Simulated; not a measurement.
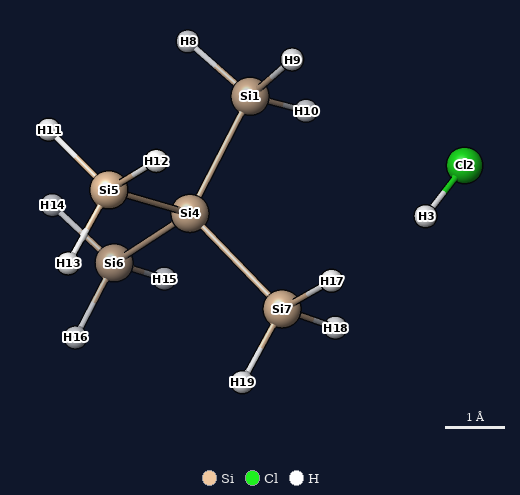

*The structure (ball-and-stick view, seen at a tilt; atoms are numbered from 1 in the order of the input).*

Bond lengths as drawn: Cl–H 1.28 Å, H–Si 1.49 to 1.50 Å and Si–Si 2.33 to 2.34 Å.

## Single-point calculation, with input and output: Si5H13Cl

System: Si5H13Cl.
Method: RKS PBE0-D4/def2-TZVPP.

The geometry is the product side of a reaction. The reaction was set up to form Si1–Si4 and Cl2–H3 and to break Si1–Cl2 and H3–Si4 (atoms counted from 1 in the order of the input); sticks are drawn by distance alone. The geometry comes from this level: PBE0-D4/def2-TZVP.

### The program's output
```
Functional definition: PBE0
  name "PBE0"
  cite "Adamo & Barone, J. Chem. Phys. 110, 6158 (1999) doi:10.1063/1.478522"
  cite "Perdew, Burke & Ernzerhof, Phys. Rev. Lett. 77, 3865 (1996) doi:10.1103/PhysRevLett.77.3865"
  parent pbe
  parameter a = 0.25
  parameter kappa = 0.804
  parameter beta = 0.06672455060314922
  exchange = (1 - a)*pbe_x(kappa = kappa, mu = beta*pi^2/3) + a*exact_x
  correlation = pbe_c(beta = beta)
2547 factors; their error is unknown
mean field evaluation 1: about -52102.2605 eV, gradient 1.8e1 eV
mean field evaluation 2: about -52103.0385 eV, gradient 9.8e0 eV
mean field evaluation 4: about -52103.2637 eV, gradient 7.5e-1 eV
mean field evaluation 8: about -52103.3739 eV, gradient 2.3e-1 eV
mean field evaluation 16: about -52103.3739 eV, gradient 3.6e-5 eV
mean field -52103.37391476 eV, -1914.7636744320 hartree, gradient 3.6e-5 eV, S^2 0.000000; 0 other end points of the search recorded, 0 dependent functions left out
reference -52103.37396534 eV, -1914.7636762908 hartree; 50, 50 occupied and 384, 384 virtual orbitals, 2547 factors
Total energy: -52103.90477801 eV, -1914.7831832966 hartree
```

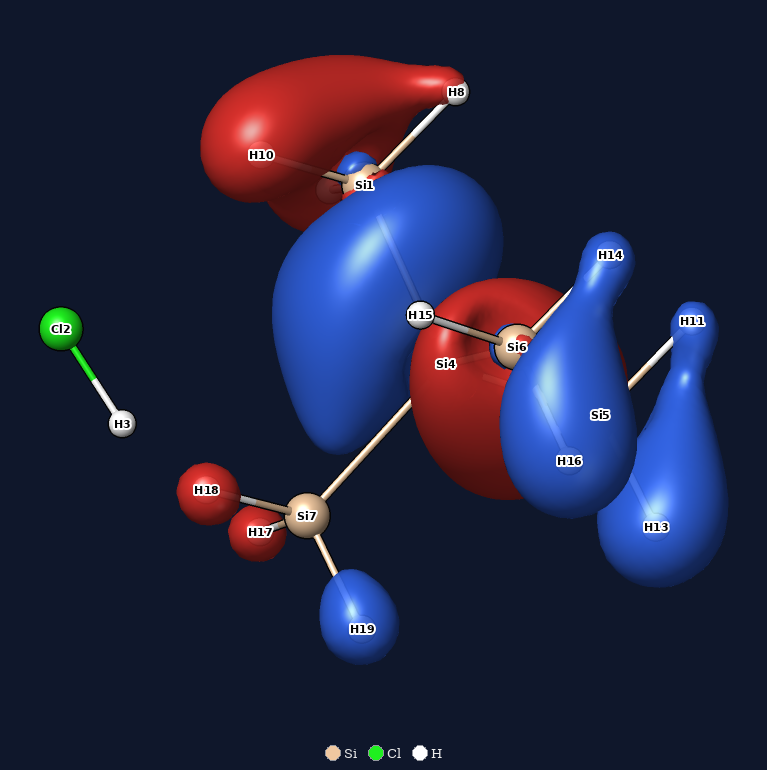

*The HOMO at ±0.08 Å⁻³ᐟ² (blue and red are the two phases), seen at an oblique angle.*

It lies mainly on Si4 (30 %), Si1 (25 %), Si5 (10 %) and Si6 (10 %). Its energy is −8.07 eV.

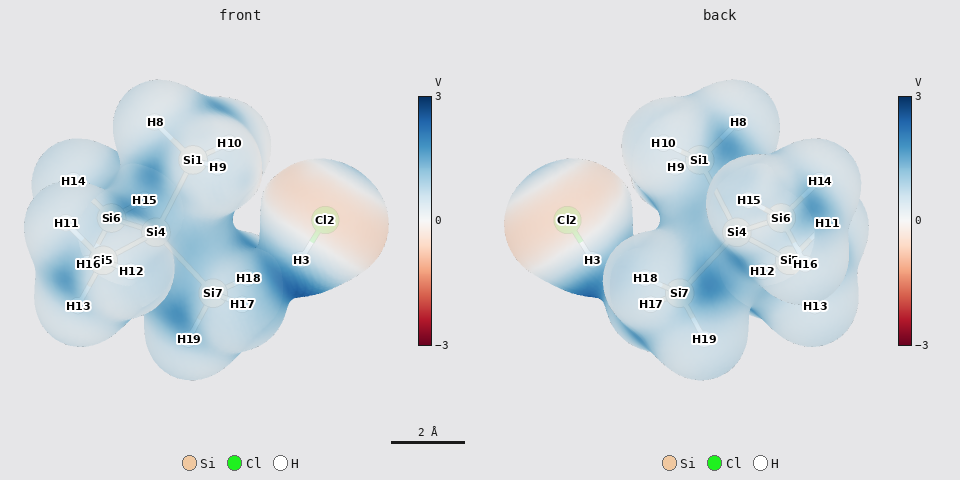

*The molecular electrostatic potential painted on the density surface at 0.004 e/bohr³, seen at a tilt and from behind; the colour scale runs from red (negative) to blue (positive).*

A positive charge is drawn to the negative regions and a negative charge to the positive ones.

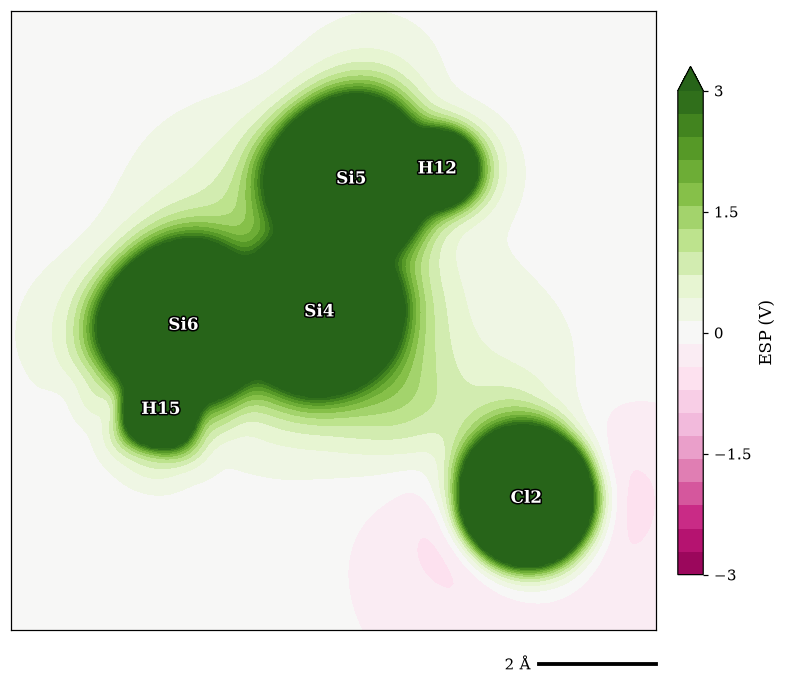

*Electrostatic potential on the plane of atoms Si4, Si5 and H12.*

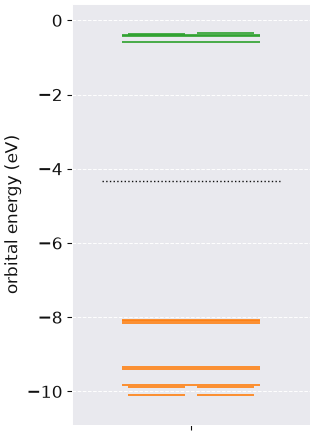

*Orbital energies near the frontier; the dotted line parts filled from empty levels, and levels within 0.02 eV of each other stand side by side.*

Highest filled −8.07 eV, lowest empty −0.58 eV, 7.49 eV apart.

This output came from the following input.

### The input
```yaml
crystal:
  periodic: [false, false, false]
  atoms:
    - {symbol: Si, position_ang: [-0.304539, 1.701139, 1.348064]}
    - {symbol: Cl, position_ang: [-3.486965, -0.407690, 2.530691]}
    - {symbol: H, position_ang: [-3.283190, -1.024743, 1.424185]}
    - {symbol: Si, position_ang: [0.380610, 0.097107, -0.208937]}
    - {symbol: Si, position_ang: [0.108510, 0.934692, -2.373023]}
    - {symbol: Si, position_ang: [2.634500, -0.414264, 0.136636]}
    - {symbol: Si, position_ang: [-0.847497, -1.878233, -0.020062]}
    - {symbol: H, position_ang: [0.604247, 2.875191, 1.240414]}
    - {symbol: H, position_ang: [-1.694067, 2.143421, 1.063600]}
    - {symbol: H, position_ang: [-0.226659, 1.156871, 2.728358]}
    - {symbol: H, position_ang: [0.887096, 2.191372, -2.538843]}
    - {symbol: H, position_ang: [-1.327337, 1.223629, -2.634982]}
    - {symbol: H, position_ang: [0.584968, -0.059171, -3.372571]}
    - {symbol: H, position_ang: [3.465845, 0.808530, -0.025767]}
    - {symbol: H, position_ang: [2.837012, -0.952820, 1.508477]}
    - {symbol: H, position_ang: [3.085522, -1.434498, -0.847979]}
    - {symbol: H, position_ang: [-2.300099, -1.612698, -0.253761]}
    - {symbol: H, position_ang: [-0.708053, -2.477708, 1.333577]}
    - {symbol: H, position_ang: [-0.409902, -2.870126, -1.038074]}
basis:
  gaussian: {orbitals: def2-TZVPP}
hamiltonian: {xc: pbe0, dispersion: d4}
output: {orbitals: {seedname: orbitals}}
```

Launched with:
```bash
dft run in.yaml --threads 4 --pin off --events-out ev --progress --plain --max-ram 66560MiB --backend cuda --devices 0, --max-vram 37GiB
```

### Summary

```csv
quantity,value
outcome,converged
total energy,−52103.9048 eV
mean-field energy,−52103.3740 eV
dispersion energy,−0.5308 eV
SCF solution under orbital rotations,stable
HOMO,−8.07 eV
LUMO,−0.58 eV
hardware,"4 CPU threads and a GPU, shared host"
wall time,7 s (CPU time 4.5 s; the host was busy)
peak memory,1.2 GiB
```

Hardware: one NVIDIA H100 GPU, with 4 threads of AMD EPYC 7R13. The machine and GPU were shared with other jobs. The program was a development build.
